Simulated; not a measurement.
**Geometry relaxation of Zn$_{4}$O$_{5}$ (part 4 of 6)**

The same run, continued: Zn$_{4}$O$_{5}$ (slab, 27 atoms in the cell); DFT PBE+D3(BJ), scalar-relativistic, plane waves, PAW, no spin polarisation; cutoff 420 eV, 3×3×1 k-mesh, Gaussian smearing of 0.05 eV. The structure derives from an entry of the Crystallography Open Database. The input holds or restrains some coordinates. It belongs to a series of runs on one base structure; here: 1 O3 a cell, tilted, over a top O site.

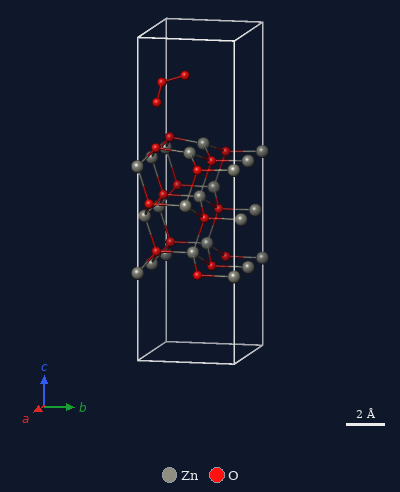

The geometry at step 9 of the log (ball-and-stick view of the cell of the calculation, with the vacuum cut short, seen slightly off an axis).

Trajectory as extended XYZ, continued:
```
27
Lattice="6.5095 0.0000 0.0000 0.0000 5.2564 0.0000 0.0000 0.0000 26.2385" Properties=species:S:1:pos:R:3:forces:R:3 step=4 energy=-48335.48561
Zn    3.2547    5.2479    8.0000   -0.0007  -1.3333   1.1368
Zn    0.0000    5.2479    8.0000    0.0009  -1.3332   1.1364
O     3.2547    3.2564    8.0000    0.0001   0.7114   0.1315
O     0.0000    3.2564    8.0000   -0.0002   0.7113   0.1315
Zn    4.8821    2.6197    8.9396    0.0000   0.6629  -0.8364
Zn    1.6274    2.6197    8.9396    0.0003   0.6623  -0.8360
O     4.8821    0.6282    8.9396    0.0001   0.0663  -0.9930
O     1.6274    0.6282    8.9396   -0.0010   0.0664  -0.9971
Zn    4.8821    5.2479   10.8187   -0.0019  -0.1607   0.3165
Zn    1.6274    5.2479   10.8187    0.0023  -0.1651   0.2967
O     4.8821    3.2564   10.8187    0.0012   0.0508   0.2341
O     1.6274    3.2564   10.8187   -0.0025   0.0518   0.2318
Zn    0.0000    2.5980   11.6923   -0.0033   0.0055   0.0304
Zn    3.2547    2.5985   11.6924    0.0037   0.0035   0.0314
O     0.0007    0.6155   11.7369    0.0029  -0.0095  -0.0133
O     3.2540    0.6161   11.7364   -0.0090  -0.0093  -0.0250
Zn    0.0079    5.2253   13.7100   -0.0016  -0.0067   0.0485
Zn    3.2474    5.2274   13.7091    0.0160   0.0081   0.0397
O     0.0007    3.2406   13.6318    0.0052   0.0021  -0.0275
O     3.2530    3.2426   13.6315   -0.0079  -0.0057  -0.0251
Zn    1.6274    2.4091   14.2496    0.0047  -0.0047   0.0312
Zn    4.8809    2.4155   14.2527   -0.0078   0.0111   0.0807
O     1.6275    0.5756   14.5553    0.0019  -0.0074  -0.0283
O     4.8830    0.5751   14.5178   -0.0421  -0.0406  -0.1235
O     4.9699    0.7308   17.1850   -0.2260  -0.1275   1.6446
O     4.5823    0.7767   18.4726    0.2004   0.4406  -1.8513
O     4.0156    1.8514   18.8333    0.0643  -0.2509   0.2346
27
Lattice="6.5095 0.0000 0.0000 0.0000 5.2564 0.0000 0.0000 0.0000 26.2385" Properties=species:S:1:pos:R:3:forces:R:3 step=5 energy=-48335.53573
Zn    3.2547    5.2479    8.0000   -0.0007  -1.3353   1.1366
Zn    0.0000    5.2479    8.0000    0.0010  -1.3352   1.1361
O     3.2547    3.2564    8.0000   -0.0001   0.7122   0.1321
O     0.0000    3.2564    8.0000   -0.0003   0.7120   0.1322
Zn    4.8821    2.6197    8.9396    0.0001   0.6636  -0.8386
Zn    1.6274    2.6197    8.9396    0.0000   0.6628  -0.8381
O     4.8821    0.6282    8.9396    0.0003   0.0661  -0.9894
O     1.6274    0.6282    8.9396   -0.0020   0.0662  -0.9939
Zn    4.8821    5.2479   10.8187    0.0012  -0.1605   0.3113
Zn    1.6274    5.2479   10.8187   -0.0082  -0.1665   0.2886
O     4.8821    3.2564   10.8187   -0.0010   0.0463   0.2505
O     1.6274    3.2564   10.8187   -0.0078   0.0465   0.2501
Zn   -0.0003    2.5980   11.6945   -0.0045   0.0018   0.0165
Zn    3.2547    2.5989   11.6943    0.0057   0.0016   0.0171
O     0.0005    0.6148   11.7382    0.0005  -0.0058  -0.0013
O     3.2534    0.6161   11.7355   -0.0053  -0.0080  -0.0076
Zn    0.0040    5.2238   13.7126    0.0046   0.0010   0.0218
Zn    3.2403    5.2256   13.7073    0.0023   0.0091   0.0111
O    -0.0030    3.2393   13.6343   -0.0027  -0.0021  -0.0059
O     3.2494    3.2410   13.6337   -0.0053  -0.0096  -0.0069
Zn    1.6237    2.4084   14.2546    0.0026  -0.0005   0.0106
Zn    4.8770    2.4186   14.2644    0.0018   0.0151   0.0407
O     1.6234    0.5743   14.5562    0.0004  -0.0056  -0.0053
O     4.8754    0.5748   14.5108   -0.0297  -0.0307  -0.0434
O     5.0583    0.7658   17.2052   -0.2609  -0.0213   1.2057
O     4.5850    0.7883   18.4462    0.3494   0.0646  -1.3590
O     4.0582    1.8702   18.8350   -0.0419   0.0176   0.1268
27
Lattice="6.5095 0.0000 0.0000 0.0000 5.2564 0.0000 0.0000 0.0000 26.2385" Properties=species:S:1:pos:R:3:forces:R:3 step=6 energy=-48335.58103
Zn    3.2547    5.2479    8.0000   -0.0010  -1.3396   1.1354
Zn    0.0000    5.2479    8.0000    0.0014  -1.3394   1.1348
O     3.2547    3.2564    8.0000   -0.0002   0.7132   0.1344
O     0.0000    3.2564    8.0000   -0.0003   0.7129   0.1344
Zn    4.8821    2.6197    8.9396    0.0002   0.6654  -0.8447
Zn    1.6274    2.6197    8.9396   -0.0005   0.6642  -0.8439
O     4.8821    0.6282    8.9396    0.0008   0.0655  -0.9802
O     1.6274    0.6282    8.9396   -0.0037   0.0656  -0.9864
Zn    4.8821    5.2479   10.8187    0.0094  -0.1591   0.3053
Zn    1.6274    5.2479   10.8187   -0.0305  -0.1672   0.2750
O     4.8821    3.2564   10.8187   -0.0040   0.0369   0.2814
O     1.6274    3.2564   10.8187   -0.0161   0.0348   0.2863
Zn   -0.0009    2.5980   11.6988   -0.0065  -0.0069  -0.0101
Zn    3.2548    2.5992   11.6978    0.0082  -0.0022  -0.0102
O     0.0002    0.6131   11.7415    0.0014   0.0022   0.0114
O     3.2522    0.6157   11.7343   -0.0011  -0.0039   0.0202
Zn   -0.0027    5.2212   13.7188   -0.0050   0.0161  -0.0243
Zn    3.2278    5.2222   13.7045   -0.0090   0.0066  -0.0353
O    -0.0092    3.2367   13.6393   -0.0103  -0.0092   0.0310
O     3.2438    3.2374   13.6379   -0.0045  -0.0113   0.0227
Zn    1.6177    2.4065   14.2625   -0.0003   0.0075  -0.0178
Zn    4.8712    2.4234   14.2852    0.0136  -0.0061  -0.0272
O     1.6165    0.5716   14.5593   -0.0070   0.0013   0.0258
O     4.8613    0.5732   14.5006    0.0215   0.0065   0.0604
O     5.1899    0.8263   17.2232   -0.1231   0.2729   0.3569
O     4.6077    0.8195   18.3834    0.3227  -0.7861  -0.3895
O     4.0702    1.8773   18.8064   -0.1563   0.5560  -0.0454
27
Lattice="6.5095 0.0000 0.0000 0.0000 5.2564 0.0000 0.0000 0.0000 26.2385" Properties=species:S:1:pos:R:3:forces:R:3 step=7 energy=-48335.61427
Zn    3.2547    5.2479    8.0000   -0.0018  -1.3409   1.1343
Zn    0.0000    5.2479    8.0000    0.0020  -1.3409   1.1341
O     3.2547    3.2564    8.0000    0.0004   0.7133   0.1361
O     0.0000    3.2564    8.0000   -0.0011   0.7132   0.1360
Zn    4.8821    2.6197    8.9396    0.0002   0.6651  -0.8505
Zn    1.6274    2.6197    8.9396   -0.0008   0.6645  -0.8460
O     4.8821    0.6282    8.9396    0.0003   0.0654  -0.9749
O     1.6274    0.6282    8.9396   -0.0019   0.0654  -0.9837
Zn    4.8821    5.2479   10.8187    0.0068  -0.1584   0.2969
Zn    1.6274    5.2479   10.8187   -0.0211  -0.1712   0.2599
O     4.8821    3.2564   10.8187   -0.0070   0.0416   0.2936
O     1.6274    3.2564   10.8187   -0.0163   0.0364   0.2962
Zn   -0.0012    2.5991   11.7004    0.0008   0.0068  -0.0081
Zn    3.2551    2.6000   11.6991   -0.0050   0.0054  -0.0058
O     0.0009    0.6150   11.7390    0.0032  -0.0041   0.0170
O     3.2523    0.6164   11.7347    0.0016  -0.0057   0.0250
Zn    0.0065    5.2251   13.7129   -0.0181  -0.0134  -0.0065
Zn    3.2303    5.2245   13.7036   -0.0194   0.0002  -0.0091
O    -0.0117    3.2391   13.6425    0.0076  -0.0048  -0.0056
O     3.2360    3.2387   13.6414    0.0063  -0.0120   0.0030
Zn    1.6109    2.4030   14.2671    0.0032   0.0112  -0.0016
Zn    4.8662    2.4286   14.2811    0.0251  -0.0002  -0.0051
O     1.6193    0.5675   14.5677    0.0302   0.0308  -0.0002
O     4.8695    0.5772   14.4910   -0.0288   0.0212   0.0766
O     5.2902    0.8771   17.1859   -0.0231   0.0000   0.0910
O     4.5554    0.8813   18.2418    0.1420  -0.1330  -0.1865
O     4.1768    2.0082   18.6991   -0.0835   0.1431  -0.0180
27
Lattice="6.5095 0.0000 0.0000 0.0000 5.2564 0.0000 0.0000 0.0000 26.2385" Properties=species:S:1:pos:R:3:forces:R:3 step=8 energy=-48335.62021
Zn    3.2547    5.2479    8.0000   -0.0019  -1.3411   1.1343
Zn    0.0000    5.2479    8.0000    0.0020  -1.3411   1.1345
O     3.2547    3.2564    8.0000    0.0005   0.7135   0.1360
O     0.0000    3.2564    8.0000   -0.0012   0.7133   0.1360
Zn    4.8821    2.6197    8.9396    0.0001   0.6651  -0.8489
Zn    1.6274    2.6197    8.9396   -0.0009   0.6645  -0.8440
O     4.8821    0.6282    8.9396    0.0000   0.0653  -0.9740
O     1.6274    0.6282    8.9396   -0.0014   0.0653  -0.9831
Zn    4.8821    5.2479   10.8187    0.0100  -0.1550   0.3008
Zn    1.6274    5.2479   10.8187   -0.0267  -0.1692   0.2617
O     4.8821    3.2564   10.8187   -0.0109   0.0422   0.2984
O     1.6274    3.2564   10.8187   -0.0164   0.0365   0.3008
Zn   -0.0014    2.5999   11.7019    0.0012   0.0046  -0.0044
Zn    3.2551    2.6010   11.7007   -0.0062   0.0044  -0.0050
O     0.0010    0.6155   11.7396    0.0034  -0.0022   0.0100
O     3.2520    0.6170   11.7351    0.0061  -0.0055   0.0287
Zn    0.0059    5.2279   13.7141   -0.0153  -0.0134  -0.0052
Zn    3.2270    5.2266   13.7037   -0.0344  -0.0013  -0.0076
O    -0.0139    3.2417   13.6439    0.0047  -0.0040  -0.0111
O     3.2325    3.2408   13.6435    0.0145  -0.0090   0.0015
Zn    1.6073    2.4056   14.2719   -0.0019   0.0094   0.0081
Zn    4.8636    2.4352   14.2867    0.0404  -0.0050  -0.0179
O     1.6176    0.5696   14.5703    0.0380   0.0323  -0.0139
O     4.8671    0.5818   14.4871   -0.0097   0.0409   0.1115
O     5.4799    0.8853   17.1632   -0.4396  -0.1959   0.3498
O     4.5958    0.9242   18.1115    0.5439   0.5666  -0.3976
O     4.2770    2.0901   18.5507   -0.0980  -0.3809  -0.0997
27
Lattice="6.5095 0.0000 0.0000 0.0000 5.2564 0.0000 0.0000 0.0000 26.2385" Properties=species:S:1:pos:R:3:forces:R:3 step=9 energy=-48335.65610
Zn    3.2547    5.2479    8.0000   -0.0014  -1.3417   1.1341
Zn    0.0000    5.2479    8.0000    0.0015  -1.3416   1.1344
O     3.2547    3.2564    8.0000    0.0004   0.7138   0.1355
O     0.0000    3.2564    8.0000   -0.0011   0.7135   0.1357
Zn    4.8821    2.6197    8.9396   -0.0002   0.6650  -0.8470
Zn    1.6274    2.6197    8.9396   -0.0006   0.6648  -0.8429
O     4.8821    0.6282    8.9396    0.0003   0.0651  -0.9733
O     1.6274    0.6282    8.9396   -0.0019   0.0651  -0.9803
Zn    4.8821    5.2479   10.8187    0.0175  -0.1490   0.3097
Zn    1.6274    5.2479   10.8187   -0.0365  -0.1630   0.2778
O     4.8821    3.2564   10.8187   -0.0125   0.0465   0.2974
O     1.6274    3.2564   10.8187   -0.0159   0.0436   0.2939
Zn   -0.0010    2.6012   11.7023    0.0015  -0.0011  -0.0071
Zn    3.2546    2.6030   11.7017   -0.0045   0.0030  -0.0054
O     0.0008    0.6161   11.7423   -0.0055   0.0032   0.0145
O     3.2521    0.6189   11.7355    0.0126  -0.0081   0.0367
Zn   -0.0012    5.2373   13.7239    0.0215  -0.0261  -0.0400
Zn    3.2251    5.2334   13.7060   -0.0574  -0.0152  -0.0310
O    -0.0131    3.2506   13.6416   -0.0115  -0.0065   0.0065
O     3.2323    3.2474   13.6428    0.0216  -0.0100   0.0070
Zn    1.6062    2.4158   14.2761    0.0094   0.0106   0.0041
Zn    4.8656    2.4434   14.2850    0.0279   0.0361   0.0014
O     1.6163    0.5793   14.5690    0.0211   0.0230  -0.0076
O     4.8604    0.5920   14.4961    0.0004   0.0009   0.0876
O     5.5627    0.8141   17.0519   -0.2568  -0.1083   0.2402
O     4.6924    0.8769   18.0027    0.3194   0.3939  -0.2956
O     4.3034    2.0514   18.3563   -0.0485  -0.2767  -0.0872
27
Lattice="6.5095 0.0000 0.0000 0.0000 5.2564 0.0000 0.0000 0.0000 26.2385" Properties=species:S:1:pos:R:3:forces:R:3 step=10 energy=-48335.68697
Zn    3.2547    5.2479    8.0000   -0.0008  -1.3425   1.1339
Zn    0.0000    5.2479    8.0000    0.0010  -1.3423   1.1344
O     3.2547    3.2564    8.0000    0.0001   0.7141   0.1349
O     0.0000    3.2564    8.0000   -0.0007   0.7137   0.1351
Zn    4.8821    2.6197    8.9396   -0.0003   0.6657  -0.8436
Zn    1.6274    2.6197    8.9396   -0.0004   0.6656  -0.8411
O     4.8821    0.6282    8.9396    0.0003   0.0649  -0.9717
O     1.6274    0.6282    8.9396   -0.0023   0.0648  -0.9762
Zn    4.8821    5.2479   10.8187    0.0268  -0.1444   0.3202
Zn    1.6274    5.2479   10.8187   -0.0494  -0.1562   0.2946
O     4.8821    3.2564   10.8187   -0.0125   0.0449   0.3010
O     1.6274    3.2564   10.8187   -0.0130   0.0439   0.2966
Zn   -0.0007    2.6018   11.7035   -0.0013  -0.0086  -0.0092
Zn    3.2545    2.6040   11.7034   -0.0005   0.0003  -0.0062
O     0.0004    0.6159   11.7461   -0.0097   0.0072   0.0145
O     3.2522    0.6193   11.7370    0.0156  -0.0082   0.0397
Zn   -0.0078    5.2420   13.7340    0.0431  -0.0262  -0.0760
Zn    3.2215    5.2353   13.7074   -0.0655  -0.0228  -0.0534
O    -0.0117    3.2551   13.6418   -0.0228  -0.0068   0.0248
O     3.2351    3.2492   13.6441    0.0211  -0.0059   0.0135
Zn    1.6072    2.4224   14.2814    0.0178   0.0131  -0.0035
Zn    4.8697    2.4488   14.2921    0.0132   0.0485   0.0022
O     1.6152    0.5853   14.5677   -0.0012   0.0112   0.0014
O     4.8522    0.5966   14.5050    0.0260  -0.0165   0.0511
O     5.6536    0.8130   16.9459   -0.0250   0.0954  -0.0079
O     4.7560    0.8606   17.8558   -0.0267   0.0331   0.1072
O     4.2694    2.0125   18.1648    0.0677  -0.1050  -0.2166
27
Lattice="6.5095 0.0000 0.0000 0.0000 5.2564 0.0000 0.0000 0.0000 26.2385" Properties=species:S:1:pos:R:3:forces:R:3 step=11 energy=-48335.70604
Zn    3.2547    5.2479    8.0000   -0.0003  -1.3429   1.1332
Zn    0.0000    5.2479    8.0000    0.0004  -1.3428   1.1340
O     3.2547    3.2564    8.0000    0.0000   0.7141   0.1347
O     0.0000    3.2564    8.0000   -0.0004   0.7139   0.1349
Zn    4.8821    2.6197    8.9396   -0.0003   0.6663  -0.8430
Zn    1.6274    2.6197    8.9396   -0.0003   0.6663  -0.8413
O     4.8821    0.6282    8.9396   -0.0004   0.0649  -0.9715
O     1.6274    0.6282    8.9396   -0.0008   0.0648  -0.9738
Zn    4.8821    5.2479   10.8187    0.0244  -0.1466   0.3182
Zn    1.6274    5.2479   10.8187   -0.0413  -0.1556   0.2973
O     4.8821    3.2564   10.8187   -0.0113   0.0462   0.2967
O     1.6274    3.2564   10.8187   -0.0064   0.0462   0.2933
Zn   -0.0005    2.6020   11.7029   -0.0023  -0.0026   0.0016
Zn    3.2547    2.6037   11.7032   -0.0008   0.0040   0.0064
O     0.0003    0.6168   11.7450   -0.0082  -0.0003   0.0119
O     3.2529    0.6188   11.7388    0.0127  -0.0085   0.0256
Zn   -0.0043    5.2416   13.7308    0.0419  -0.0255  -0.0607
Zn    3.2243    5.2340   13.7072   -0.0513  -0.0173  -0.0286
O    -0.0086    3.2546   13.6420   -0.0149  -0.0032   0.0082
O     3.2395    3.2480   13.6448    0.0155  -0.0063  -0.0051
Zn    1.6105    2.4228   14.2816    0.0243   0.0116   0.0082
Zn    4.8743    2.4481   14.2921   -0.0037   0.0476   0.0531
O     1.6180    0.5854   14.5660   -0.0001   0.0033  -0.0100
O     4.8569    0.5954   14.5079    0.0026  -0.0566   0.0247
O     5.7052    0.8169   16.9154   -0.1676   0.0927   0.2031
O     4.8083    0.9018   17.8273   -0.1126   0.5228  -0.1602
O     4.2211    2.0554   17.9823    0.3020  -0.5584  -0.1919
27
Lattice="6.5095 0.0000 0.0000 0.0000 5.2564 0.0000 0.0000 0.0000 26.2385" Properties=species:S:1:pos:R:3:forces:R:3 step=12 energy=-48335.73791
Zn    3.2547    5.2479    8.0000   -0.0003  -1.3433   1.1328
Zn    0.0000    5.2479    8.0000    0.0002  -1.3432   1.1341
O     3.2547    3.2564    8.0000    0.0000   0.7142   0.1344
O     0.0000    3.2564    8.0000   -0.0003   0.7141   0.1345
Zn    4.8821    2.6197    8.9396   -0.0002   0.6668  -0.8417
Zn    1.6274    2.6197    8.9396   -0.0004   0.6669  -0.8398
O     4.8821    0.6282    8.9396   -0.0010   0.0648  -0.9704
O     1.6274    0.6282    8.9396    0.0006   0.0648  -0.9722
Zn    4.8821    5.2479   10.8187    0.0246  -0.1483   0.3167
Zn    1.6274    5.2479   10.8187   -0.0382  -0.1563   0.2951
O     4.8821    3.2564   10.8187   -0.0112   0.0435   0.3013
O     1.6274    3.2564   10.8187   -0.0024   0.0423   0.3016
Zn   -0.0006    2.6019   11.7042   -0.0030   0.0021   0.0086
Zn    3.2551    2.6033   11.7044   -0.0027   0.0063   0.0125
O     0.0004    0.6170   11.7445   -0.0034  -0.0048   0.0081
O     3.2533    0.6180   11.7401    0.0106  -0.0080   0.0203
Zn   -0.0002    5.2394   13.7278    0.0259  -0.0262  -0.0533
Zn    3.2247    5.2308   13.7061   -0.0433  -0.0144  -0.0162
O    -0.0082    3.2520   13.6450   -0.0029  -0.0016  -0.0078
O     3.2407    3.2447   13.6477    0.0121  -0.0029  -0.0166
Zn    1.6110    2.4198   14.2849    0.0219   0.0142   0.0121
Zn    4.8754    2.4477   14.2994   -0.0058   0.0349   0.0686
O     1.6198    0.5819   14.5670    0.0121   0.0050  -0.0154
O     4.8597    0.5919   14.5056    0.0072  -0.0467   0.0199
O     5.7726    0.8513   16.8773   -0.3621   0.1300   0.2535
O     4.8014    0.9607   17.7173    0.1756   0.2279  -0.2233
O     4.2078    2.1080   17.7949    0.1862  -0.3001  -0.1969
27
Lattice="6.5095 0.0000 0.0000 0.0000 5.2564 0.0000 0.0000 0.0000 26.2385" Properties=species:S:1:pos:R:3:forces:R:3 step=13 energy=-48335.77297
Zn    3.2547    5.2479    8.0000   -0.0001  -1.3438   1.1323
Zn    0.0000    5.2479    8.0000   -0.0001  -1.3439   1.1338
O     3.2547    3.2564    8.0000   -0.0001   0.7143   0.1341
O     0.0000    3.2564    8.0000   -0.0001   0.7143   0.1340
Zn    4.8821    2.6197    8.9396    0.0000   0.6679  -0.8398
Zn    1.6274    2.6197    8.9396   -0.0005   0.6678  -0.8382
O     4.8821    0.6282    8.9396   -0.0016   0.0648  -0.9693
O     1.6274    0.6282    8.9396    0.0017   0.0648  -0.9700
Zn    4.8821    5.2479   10.8187    0.0218  -0.1531   0.3112
Zn    1.6274    5.2479   10.8187   -0.0313  -0.1585   0.2907
O     4.8821    3.2564   10.8187   -0.0091   0.0385   0.3058
O     1.6274    3.2564   10.8187    0.0003   0.0358   0.3133
Zn   -0.0009    2.6015   11.7057   -0.0048   0.0084   0.0149
Zn    3.2556    2.6024   11.7058   -0.0017   0.0092   0.0195
O     0.0004    0.6167   11.7437   -0.0001  -0.0091   0.0100
O     3.2538    0.6166   11.7416    0.0059  -0.0067   0.0111
Zn    0.0033    5.2345   13.7231    0.0132  -0.0213  -0.0442
Zn    3.2250    5.2252   13.7042   -0.0254  -0.0103  -0.0046
O    -0.0075    3.2469   13.6487    0.0052  -0.0057  -0.0169
O     3.2445    3.2393   13.6506    0.0040  -0.0075  -0.0285
Zn    1.6135    2.4161   14.2873    0.0245   0.0171   0.0094
Zn    4.8775    2.4448   14.3128   -0.0177   0.0280   0.1040
O     1.6217    0.5773   14.5652    0.0088   0.0024  -0.0163
O     4.8621    0.5843   14.5041   -0.0177  -0.0780  -0.0324
O     5.7908    0.8938   16.8082   -0.0979   0.1612   0.1320
O     4.8338    1.0330   17.6501    0.0067  -0.0066  -0.1299
O     4.1633    2.1359   17.6072    0.1159  -0.0482  -0.1670
```

Timing: the PBE+D3(BJ) relaxation behind this (27 atoms in its input) needed 6.1 min on 8 threads of Intel Xeon Platinum 8259CL (Skylake/Cascade Lake), with a peak memory of 3 GiB. Command: `dft run input.yaml --threads 8 --pin off --max-ram 20480MiB --backend cpu --events-out ev --progress --plain --runs-dir out`. The host was shared with other jobs. The program was a development build.
